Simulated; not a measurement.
# AlGaH (quartet): wB97M-V, B2PLYP, RPA-PBE over vertical spin and charge gaps and displaced geometries, cc-pVDZ

Aim: run AlGaH (quartet) with these functionals over vertical spin and charge gaps and displaced geometries, and hold them against the top wave-function level at the same points.

Computed with an electronic-structure code, Gaussian basis. Level: cc-pVDZ, all electrons in the functionals, frozen cores in the correlation of double hybrids and RPA.

Plan: wB97M-V, B2PLYP, RPA-PBE, at charge 0, quartet; charge 0, doublet; charge 0, sextet; charge 1, triplet; charge 1, quintet; displaced geometry v1; displaced geometry v2.

27 further runs of the same task are left out: 3 for a known fault of the program, 11 that didn't finish, 13 set aside as unsound or not needed. Runs told in other sessions of the task aren't counted.

**1. The geometry**

The geometry is a PBE0/def2-TZVP stationary point (not a proven minimum). No spin-orbit coupling is included. The filled d shell of Ga may be among the frozen orbitals whatever the setting's name suggests.

3 atoms, charge 0, spin multiplicity 4.

Atoms are counted from 1 here; the program's logs count them from 0.

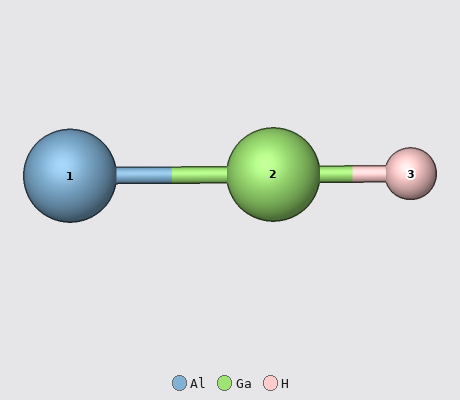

The geometry (aluminium light blue, gallium green, hydrogen pink); atoms are numbered from 1 in the order of the file.

No dispersion term is added; wB97M-V holds VV10 nonlocal correlation.

The geometry shown and the zero of energy belong to the point charge 0, quartet. The yardstick, UCCSDT(Q), and other wave-function levels (R restricted, U unrestricted, valence and pair active spaces) come from earlier runs.

**2. wB97M-V, charge 0, quartet**

Input file in.yaml:

```yaml
crystal:
  periodic: [false, false, false]
  atoms:
    - {symbol: Al, position_ang: [0.000000, 0.000000, 2.058500]}
    - {symbol: Ga, position_ang: [0.000000, 0.000000, -0.249900]}
    - {symbol: H, position_ang: [0.000000, 0.000000, -1.808600]}
basis:
  gaussian: {orbitals: cc-pVDZ}
magnetization: {spin_polarized: true, initial_magnetization: 3}
hamiltonian: {xc: {name: wB97M-V}}
output: {forces: true, orbitals: {seedname: orbitals}}
```

Command:

```bash
$ dft run in.yaml --threads 1 --pin off --events-out ev --progress --plain --max-ram 2393MiB
```

The log of the run (excerpt; [...] marks lines left out):

```text
Functional definition: wB97M-V
  name "wB97M-V"
  cite "Mardirossian & Head-Gordon, J. Chem. Phys. 144, 214110 (2016) doi:10.1063/1.4952647"
  cite "Becke, J. Chem. Phys. 107, 8554 (1997) doi:10.1063/1.475007"
  cite "Vydrov & Van Voorhis, J. Chem. Phys. 133, 244103 (2010) doi:10.1063/1.3521275"
  # Of w^i u^j: cxij and so on, Table III.
[...]
  gx(w, u) = 1 - cx + cx01*u + cx10*w
  gss(w, u) = css00 + css04*u^4 + css10*w + css20*w^2 + css43*w^4*u^3
  gos(w, u) = cos00 + cos10*w + (cos20 + cos21*u)*w^2 + (cos60 + cos61*u)*w^6
[...]
      + integral(e_c_pw_mod_opposite_spin*gos(b97_w_opposite, b97_u_opposite)) + vv10(b, c)
548 factors; integrals over basis functions are off by at most 1.0e-3 eV
165 factors; integrals over basis functions are off by at most 1.5e-5 eV
[...]
mean field -58984.03706466 eV, -2167.6233813101 hartree, gradient 7.8e-5 eV, S^2 3.754998; 0 other end points of the search recorded, 0 dependent functions left out
[...]
reference -58984.03709836 eV, -2167.6233825483 hartree; 24, 21 occupied and 26, 29 virtual orbitals, 548 factors
Total energy: -58984.03709836 eV, -2167.6233825483 hartree
Atom 0 at     0.000000     0.000000     2.058500 Å, force    -0.000000     0.000000    -0.050735 eV/Å
Atom 1 at     0.000000     0.000000    -0.249900 Å, force    -0.000000    -0.000000    -0.015929 eV/Å
Atom 2 at     0.000000     0.000000    -1.808600 Å, force     0.000000    -0.000000     0.066663 eV/Å
Dipole moment:     0.000000     0.000000     0.183776 e Å
```

Run time: 13 s. Hardware: 1 thread of Arm Neoverse V1, shared host.

From the report: ⟨S²⟩ of the determinant 3.755 (pure quartet: 3.75).

**3. wB97M-V, charge 0, doublet**

Changes to in.yaml since step 2:

```diff
@@ -8,3 +8,3 @@
   gaussian: {orbitals: cc-pVDZ}
-magnetization: {spin_polarized: true, initial_magnetization: 3}
+magnetization: {spin_polarized: true, initial_magnetization: 1}
 hamiltonian: {xc: {name: wB97M-V}}
```

The command is unchanged.

The log of the run (excerpt; [...] marks lines left out):

```text
Functional definition: wB97M-V
  name "wB97M-V"
  cite "Mardirossian & Head-Gordon, J. Chem. Phys. 144, 214110 (2016) doi:10.1063/1.4952647"
  cite "Becke, J. Chem. Phys. 107, 8554 (1997) doi:10.1063/1.475007"
  cite "Vydrov & Van Voorhis, J. Chem. Phys. 133, 244103 (2010) doi:10.1063/1.3521275"
  # Of w^i u^j: cxij and so on, Table III.
[...]
  gx(w, u) = 1 - cx + cx01*u + cx10*w
  gss(w, u) = css00 + css04*u^4 + css10*w + css20*w^2 + css43*w^4*u^3
  gos(w, u) = cos00 + cos10*w + (cos20 + cos21*u)*w^2 + (cos60 + cos61*u)*w^6
[...]
      + integral(e_c_pw_mod_opposite_spin*gos(b97_w_opposite, b97_u_opposite)) + vv10(b, c)
548 factors; integrals over basis functions are off by at most 1.0e-3 eV
165 factors; integrals over basis functions are off by at most 1.5e-5 eV
[...]
mean field -58984.68283471 eV, -2167.6471129216 hartree, gradient 8.9e-6 eV, S^2 0.751659; 2 other end points of the search recorded, 0 dependent functions left out
[...]
reference -58984.68287054 eV, -2167.6471142382 hartree; 23, 22 occupied and 27, 28 virtual orbitals, 548 factors
Total energy: -58984.68287054 eV, -2167.6471142382 hartree
Atom 0 at     0.000000     0.000000     2.058500 Å, force    -0.000000     0.000000     2.580973 eV/Å
Atom 1 at     0.000000     0.000000    -0.249900 Å, force    -0.000000    -0.000000    -2.127391 eV/Å
Atom 2 at     0.000000     0.000000    -1.808600 Å, force     0.000000    -0.000000    -0.453582 eV/Å
Dipole moment:     0.000000     0.000000    -0.150753 e Å
```

It took 16 s on 1 thread of Arm Neoverse V1, shared host.

From the report: ⟨S²⟩ of the determinant 0.752 (pure doublet: 0.75).

From charge 0, quartet: -0.646 eV.

**4. wB97M-V, charge 0, sextet**

Changes to in.yaml since step 3:

```diff
@@ -8,3 +8,3 @@
   gaussian: {orbitals: cc-pVDZ}
-magnetization: {spin_polarized: true, initial_magnetization: 1}
+magnetization: {spin_polarized: true, initial_magnetization: 5}
 hamiltonian: {xc: {name: wB97M-V}}
```

Launched as before.

The log of the run (excerpt; [...] marks lines left out):

```text
Functional definition: wB97M-V
  name "wB97M-V"
  cite "Mardirossian & Head-Gordon, J. Chem. Phys. 144, 214110 (2016) doi:10.1063/1.4952647"
  cite "Becke, J. Chem. Phys. 107, 8554 (1997) doi:10.1063/1.475007"
  cite "Vydrov & Van Voorhis, J. Chem. Phys. 133, 244103 (2010) doi:10.1063/1.3521275"
  # Of w^i u^j: cxij and so on, Table III.
[...]
  gx(w, u) = 1 - cx + cx01*u + cx10*w
  gss(w, u) = css00 + css04*u^4 + css10*w + css20*w^2 + css43*w^4*u^3
  gos(w, u) = cos00 + cos10*w + (cos20 + cos21*u)*w^2 + (cos60 + cos61*u)*w^6
[...]
      + integral(e_c_pw_mod_opposite_spin*gos(b97_w_opposite, b97_u_opposite)) + vv10(b, c)
548 factors; integrals over basis functions are off by at most 1.0e-3 eV
165 factors; integrals over basis functions are off by at most 1.5e-5 eV
[...]
mean field -58977.71798132 eV, -2167.3911592806 hartree, gradient 2.9e-5 eV, S^2 8.753621; 1 other end points of the search recorded, 0 dependent functions left out
[...]
reference -58977.71801405 eV, -2167.3911604833 hartree; 25, 20 occupied and 25, 30 virtual orbitals, 548 factors
Total energy: -58977.71801405 eV, -2167.3911604833 hartree
Atom 0 at     0.000000     0.000000     2.058500 Å, force    -0.000000     0.000000     2.448765 eV/Å
Atom 1 at     0.000000     0.000000    -0.249900 Å, force    -0.000000    -0.000000    -1.841264 eV/Å
Atom 2 at     0.000000     0.000000    -1.808600 Å, force     0.000000     0.000000    -0.607502 eV/Å
Dipole moment:     0.000000     0.000000    -0.089161 e Å
```

It took 14 s on 1 thread of Arm Neoverse V1, shared host.

From the report: ⟨S²⟩ of the determinant 8.754 (pure sextet: 8.75).

From charge 0, quartet: +6.319 eV.

**5. wB97M-V, charge 1, triplet**

Changes to in.yaml since step 4:

```diff
@@ -8,4 +8,5 @@
   gaussian: {orbitals: cc-pVDZ}
-magnetization: {spin_polarized: true, initial_magnetization: 5}
+total_charge: 1
+magnetization: {spin_polarized: true, initial_magnetization: 2}
 hamiltonian: {xc: {name: wB97M-V}}
-output: {forces: true, orbitals: {seedname: orbitals}}
+output: {orbitals: {seedname: orbitals}}
```

The command is unchanged.

The log of the run (excerpt; [...] marks lines left out):

```text
Functional definition: wB97M-V
  name "wB97M-V"
  cite "Mardirossian & Head-Gordon, J. Chem. Phys. 144, 214110 (2016) doi:10.1063/1.4952647"
  cite "Becke, J. Chem. Phys. 107, 8554 (1997) doi:10.1063/1.475007"
  cite "Vydrov & Van Voorhis, J. Chem. Phys. 133, 244103 (2010) doi:10.1063/1.3521275"
  # Of w^i u^j: cxij and so on, Table III.
[...]
  gx(w, u) = 1 - cx + cx01*u + cx10*w
  gss(w, u) = css00 + css04*u^4 + css10*w + css20*w^2 + css43*w^4*u^3
  gos(w, u) = cos00 + cos10*w + (cos20 + cos21*u)*w^2 + (cos60 + cos61*u)*w^6
[...]
      + integral(e_c_pw_mod_opposite_spin*gos(b97_w_opposite, b97_u_opposite)) + vv10(b, c)
548 factors; integrals over basis functions are off by at most 1.0e-3 eV
165 factors; integrals over basis functions are off by at most 1.5e-5 eV
[...]
mean field -58977.28589263 eV, -2167.3752803140 hartree, gradient 4.6e-5 eV, S^2 2.005868; 0 other end points of the search recorded, 0 dependent functions left out
reference -58977.28593025 eV, -2167.3752816966 hartree; 23, 21 occupied and 27, 29 virtual orbitals, 548 factors
Total energy: -58977.28593025 eV, -2167.3752816966 hartree
```

Run time: 12 s. Hardware: 1 thread of Arm Neoverse V1, shared host.

From the report: ⟨S²⟩ of the determinant 2.006 (pure triplet: 2.00).

From charge 0, quartet: +6.751 eV.

**6. wB97M-V, charge 1, quintet**

Changes to in.yaml since step 5:

```diff
@@ -9,4 +9,4 @@
 total_charge: 1
-magnetization: {spin_polarized: true, initial_magnetization: 2}
+magnetization: {spin_polarized: true, initial_magnetization: 4}
 hamiltonian: {xc: {name: wB97M-V}}
-output: {orbitals: {seedname: orbitals}}
+output: {forces: true, orbitals: {seedname: orbitals}}
```

Same command.

The log of the run (excerpt; [...] marks lines left out):

```text
Functional definition: wB97M-V
  name "wB97M-V"
  cite "Mardirossian & Head-Gordon, J. Chem. Phys. 144, 214110 (2016) doi:10.1063/1.4952647"
  cite "Becke, J. Chem. Phys. 107, 8554 (1997) doi:10.1063/1.475007"
  cite "Vydrov & Van Voorhis, J. Chem. Phys. 133, 244103 (2010) doi:10.1063/1.3521275"
  # Of w^i u^j: cxij and so on, Table III.
[...]
  gx(w, u) = 1 - cx + cx01*u + cx10*w
  gss(w, u) = css00 + css04*u^4 + css10*w + css20*w^2 + css43*w^4*u^3
  gos(w, u) = cos00 + cos10*w + (cos20 + cos21*u)*w^2 + (cos60 + cos61*u)*w^6
[...]
      + integral(e_c_pw_mod_opposite_spin*gos(b97_w_opposite, b97_u_opposite)) + vv10(b, c)
548 factors; integrals over basis functions are off by at most 1.0e-3 eV
165 factors; integrals over basis functions are off by at most 1.5e-5 eV
[...]
mean field -58972.93788470 eV, -2167.2154939696 hartree, gradient 1.8e-5 eV, S^2 6.005758; 0 other end points of the search recorded, 0 dependent functions left out
[...]
reference -58972.93791987 eV, -2167.2154952622 hartree; 24, 20 occupied and 26, 30 virtual orbitals, 548 factors
Total energy: -58972.93791987 eV, -2167.2154952622 hartree
Atom 0 at     0.000000     0.000000     2.058500 Å, force    -0.000000     0.000000     1.158085 eV/Å
Atom 1 at     0.000000     0.000000    -0.249900 Å, force    -0.000000    -0.000000    -0.232734 eV/Å
Atom 2 at     0.000000     0.000000    -1.808600 Å, force     0.000000     0.000000    -0.925350 eV/Å
Dipole moment:     0.000000     0.000000     0.387286 e Å
```

It took 13 s on 1 thread of Arm Neoverse V1, shared host.

From the report: ⟨S²⟩ of the determinant 6.006 (pure quintet: 6.00).

From charge 0, quartet: +11.099 eV.

**7. wB97M-V, displaced geometry v1**

Input file in.yaml:

```yaml
crystal:
  periodic: [false, false, false]
  atoms:
    - {symbol: Al, position_ang: [-0.015433, -0.009008, 2.080140]}
    - {symbol: Ga, position_ang: [-0.016266, -0.025151, -0.239413]}
    - {symbol: H, position_ang: [0.031698, 0.034159, -1.840727]}
basis:
  gaussian: {orbitals: cc-pVDZ}
magnetization: {spin_polarized: true, initial_magnetization: 3}
hamiltonian: {xc: {name: wB97M-V}}
output: {orbitals: {seedname: orbitals}}
```

Launched as before.

The log of the run (excerpt; [...] marks lines left out):

```text
Functional definition: wB97M-V
  name "wB97M-V"
  cite "Mardirossian & Head-Gordon, J. Chem. Phys. 144, 214110 (2016) doi:10.1063/1.4952647"
  cite "Becke, J. Chem. Phys. 107, 8554 (1997) doi:10.1063/1.475007"
  cite "Vydrov & Van Voorhis, J. Chem. Phys. 133, 244103 (2010) doi:10.1063/1.3521275"
  # Of w^i u^j: cxij and so on, Table III.
[...]
  gx(w, u) = 1 - cx + cx01*u + cx10*w
  gss(w, u) = css00 + css04*u^4 + css10*w + css20*w^2 + css43*w^4*u^3
  gos(w, u) = cos00 + cos10*w + (cos20 + cos21*u)*w^2 + (cos60 + cos61*u)*w^6
[...]
      + integral(e_c_pw_mod_opposite_spin*gos(b97_w_opposite, b97_u_opposite)) + vv10(b, c)
548 factors; integrals over basis functions are off by at most 9.5e-4 eV
166 factors; integrals over basis functions are off by at most 1.5e-5 eV
[...]
mean field -58984.01881755 eV, -2167.6227107409 hartree, gradient 2.7e-5 eV, S^2 3.755542; 0 other end points of the search recorded, 0 dependent functions left out
reference -58984.01885125 eV, -2167.6227119794 hartree; 24, 21 occupied and 26, 29 virtual orbitals, 548 factors
Total energy: -58984.01885125 eV, -2167.6227119794 hartree
```

Run time: 13 s. Hardware: 1 thread of Arm Neoverse V1, shared host.

From the report: ⟨S²⟩ of the determinant 3.756 (pure quartet: 3.75).

From charge 0, quartet: +0.018 eV.

**8. wB97M-V, displaced geometry v2**

Input file in.yaml:

```yaml
crystal:
  periodic: [false, false, false]
  atoms:
    - {symbol: Al, position_ang: [0.084376, 0.005225, 2.053498]}
    - {symbol: Ga, position_ang: [-0.080498, 0.013599, -0.243309]}
    - {symbol: H, position_ang: [-0.003878, -0.018825, -1.810189]}
basis:
  gaussian: {orbitals: cc-pVDZ}
magnetization: {spin_polarized: true, initial_magnetization: 3}
hamiltonian: {xc: {name: wB97M-V}}
output: {orbitals: {seedname: orbitals}}
```

Same command.

The log of the run (excerpt; [...] marks lines left out):

```text
Functional definition: wB97M-V
  name "wB97M-V"
  cite "Mardirossian & Head-Gordon, J. Chem. Phys. 144, 214110 (2016) doi:10.1063/1.4952647"
  cite "Becke, J. Chem. Phys. 107, 8554 (1997) doi:10.1063/1.475007"
  cite "Vydrov & Van Voorhis, J. Chem. Phys. 133, 244103 (2010) doi:10.1063/1.3521275"
  # Of w^i u^j: cxij and so on, Table III.
[...]
  gx(w, u) = 1 - cx + cx01*u + cx10*w
  gss(w, u) = css00 + css04*u^4 + css10*w + css20*w^2 + css43*w^4*u^3
  gos(w, u) = cos00 + cos10*w + (cos20 + cos21*u)*w^2 + (cos60 + cos61*u)*w^6
[...]
      + integral(e_c_pw_mod_opposite_spin*gos(b97_w_opposite, b97_u_opposite)) + vv10(b, c)
548 factors; integrals over basis functions are off by at most 9.8e-4 eV
166 factors; integrals over basis functions are off by at most 1.5e-5 eV
[...]
mean field -58984.02875944 eV, -2167.6230760988 hartree, gradient 8.8e-5 eV, S^2 3.755057; 0 other end points of the search recorded, 0 dependent functions left out
reference -58984.02879302 eV, -2167.6230773327 hartree; 24, 21 occupied and 26, 29 virtual orbitals, 548 factors
Total energy: -58984.02879302 eV, -2167.6230773327 hartree
```

Run time: 12 s. Hardware: 1 thread of Arm Neoverse V1, shared host.

From the report: ⟨S²⟩ of the determinant 3.755 (pure quartet: 3.75).

From charge 0, quartet: +0.008 eV.

**9. B2PLYP, charge 0, quartet**

Input file in.yaml:

```yaml
crystal:
  periodic: [false, false, false]
  atoms:
    - {symbol: Al, position_ang: [0.000000, 0.000000, 2.058500]}
    - {symbol: Ga, position_ang: [0.000000, 0.000000, -0.249900]}
    - {symbol: H, position_ang: [0.000000, 0.000000, -1.808600]}
basis:
  gaussian: {orbitals: cc-pVDZ}
magnetization: {spin_polarized: true, initial_magnetization: 3}
hamiltonian: {xc: {name: B2PLYP}}
correlation: {electrons: outside_noble_gas}
```

Same command.

The log of the run (excerpt; [...] marks lines left out):

```text
Functional definition: B2PLYP
  name "B2PLYP"
  cite "Grimme, J. Chem. Phys. 124, 034108 (2006) doi:10.1063/1.2148954"
  cite "Becke, Phys. Rev. A 38, 3098 (1988) doi:10.1103/PhysRevA.38.3098"
  cite "Lee, Yang & Parr, Phys. Rev. B 37, 785 (1988) doi:10.1103/PhysRevB.37.785"
[...]
548 factors; integrals over basis functions are off by at most 1.0e-3 eV
[...]
mean field -58971.97792010 eV, -2167.1802159213 hartree, gradient 2.1e-6 eV, S^2 3.754870; 2 other end points of the search recorded, 0 dependent functions left out
19 core orbitals not correlated: weight in the atoms' cores, before any rotation towards them, 0.996 or more for the frozen orbitals, at most 0.002 for the correlated occupied ones
reference -58971.97804571 eV, -2167.1802205375 hartree; 5, 2 occupied and 26, 29 virtual orbitals, 548 factors
second order -3.10349708 eV of doubles, -0.00000000 eV of singles
Total energy: -58972.81598992 eV, -2167.2110144193 hartree
```

Wall time 2.6 s (1 thread of Arm Neoverse V1, shared host).

From the report: ⟨S²⟩ of the determinant 3.755 (pure quartet: 3.75).

**10. B2PLYP, charge 0, doublet**

Changes to in.yaml since step 9:

```diff
@@ -8,3 +8,3 @@
   gaussian: {orbitals: cc-pVDZ}
-magnetization: {spin_polarized: true, initial_magnetization: 3}
+magnetization: {spin_polarized: true, initial_magnetization: 1}
 hamiltonian: {xc: {name: B2PLYP}}
```

The command is unchanged.

The log of the run (excerpt; [...] marks lines left out):

```text
Functional definition: B2PLYP
  name "B2PLYP"
  cite "Grimme, J. Chem. Phys. 124, 034108 (2006) doi:10.1063/1.2148954"
  cite "Becke, Phys. Rev. A 38, 3098 (1988) doi:10.1103/PhysRevA.38.3098"
  cite "Lee, Yang & Parr, Phys. Rev. B 37, 785 (1988) doi:10.1103/PhysRevB.37.785"
[...]
548 factors; integrals over basis functions are off by at most 1.0e-3 eV
[...]
mean field -58972.36970935 eV, -2167.1946139108 hartree, gradient 7.2e-6 eV, S^2 0.937606; 6 other end points of the search recorded, 0 dependent functions left out
19 core orbitals not correlated: weight in the atoms' cores, before any rotation towards them, 0.997 or more for the frozen orbitals, at most 0.002 for the correlated occupied ones
reference -58972.36983442 eV, -2167.1946185069 hartree; 4, 3 occupied and 27, 28 virtual orbitals, 548 factors
second order -3.16183787 eV of doubles, -0.00000000 eV of singles
Total energy: -58973.22353064 eV, -2167.2259912645 hartree
```

It took 6.5 s on 1 thread of Arm Neoverse V1, shared host.

From the report: ⟨S²⟩ of the determinant 0.938 (pure doublet: 0.75).

From charge 0, quartet: -0.408 eV.

**11. B2PLYP, charge 0, sextet**

Changes to in.yaml since step 10:

```diff
@@ -8,3 +8,3 @@
   gaussian: {orbitals: cc-pVDZ}
-magnetization: {spin_polarized: true, initial_magnetization: 1}
+magnetization: {spin_polarized: true, initial_magnetization: 5}
 hamiltonian: {xc: {name: B2PLYP}}
```

The command is unchanged.

The log of the run (excerpt; [...] marks lines left out):

```text
Functional definition: B2PLYP
  name "B2PLYP"
  cite "Grimme, J. Chem. Phys. 124, 034108 (2006) doi:10.1063/1.2148954"
  cite "Becke, Phys. Rev. A 38, 3098 (1988) doi:10.1103/PhysRevA.38.3098"
  cite "Lee, Yang & Parr, Phys. Rev. B 37, 785 (1988) doi:10.1103/PhysRevB.37.785"
[...]
548 factors; integrals over basis functions are off by at most 1.0e-3 eV
[...]
mean field -58966.05920936 eV, -2166.9627073136 hartree, gradient 9.3e-6 eV, S^2 8.757738; 2 other end points of the search recorded, 0 dependent functions left out
19 core orbitals not correlated: weight in the atoms' cores, before any rotation towards them, 0.993 or more for the frozen orbitals, at most 0.005 for the correlated occupied ones
reference -58966.05933304 eV, -2166.9627118589 hartree; 6, 1 occupied and 25, 30 virtual orbitals, 548 factors
second order -2.23971097 eV of doubles, -0.00000000 eV of singles
Total energy: -58966.66405501 eV, -2166.9849349811 hartree
```

Run time: 2.9 s. Hardware: 1 thread of Arm Neoverse V1, shared host.

From the report: ⟨S²⟩ of the determinant 8.758 (pure sextet: 8.75).

From charge 0, quartet: +6.152 eV.

**12. B2PLYP, charge 1, triplet**

Changes to in.yaml since step 11:

```diff
@@ -8,3 +8,4 @@
   gaussian: {orbitals: cc-pVDZ}
-magnetization: {spin_polarized: true, initial_magnetization: 5}
+total_charge: 1
+magnetization: {spin_polarized: true, initial_magnetization: 2}
 hamiltonian: {xc: {name: B2PLYP}}
```

The command is unchanged.

The log of the run (excerpt; [...] marks lines left out):

```text
Functional definition: B2PLYP
  name "B2PLYP"
  cite "Grimme, J. Chem. Phys. 124, 034108 (2006) doi:10.1063/1.2148954"
  cite "Becke, Phys. Rev. A 38, 3098 (1988) doi:10.1103/PhysRevA.38.3098"
  cite "Lee, Yang & Parr, Phys. Rev. B 37, 785 (1988) doi:10.1103/PhysRevB.37.785"
[...]
548 factors; integrals over basis functions are off by at most 1.0e-3 eV
[...]
mean field -58965.37508708 eV, -2166.9375662834 hartree, gradient 7.3e-6 eV, S^2 2.008602; 0 other end points of the search recorded, 0 dependent functions left out
19 core orbitals not correlated: weight in the atoms' cores, before any rotation towards them, 0.997 or more for the frozen orbitals, at most 0.002 for the correlated occupied ones
reference -58965.37521448 eV, -2166.9375709653 hartree; 4, 2 occupied and 27, 29 virtual orbitals, 548 factors
second order -2.39985647 eV of doubles, -0.00000000 eV of singles
Total energy: -58966.02317573 eV, -2166.9613831020 hartree
```

Run time: 2.2 s. Hardware: 1 thread of Arm Neoverse V1, shared host.

From the report: ⟨S²⟩ of the determinant 2.009 (pure triplet: 2.00).

From charge 0, quartet: +6.793 eV.

(Part 1 of 2 ends here.)
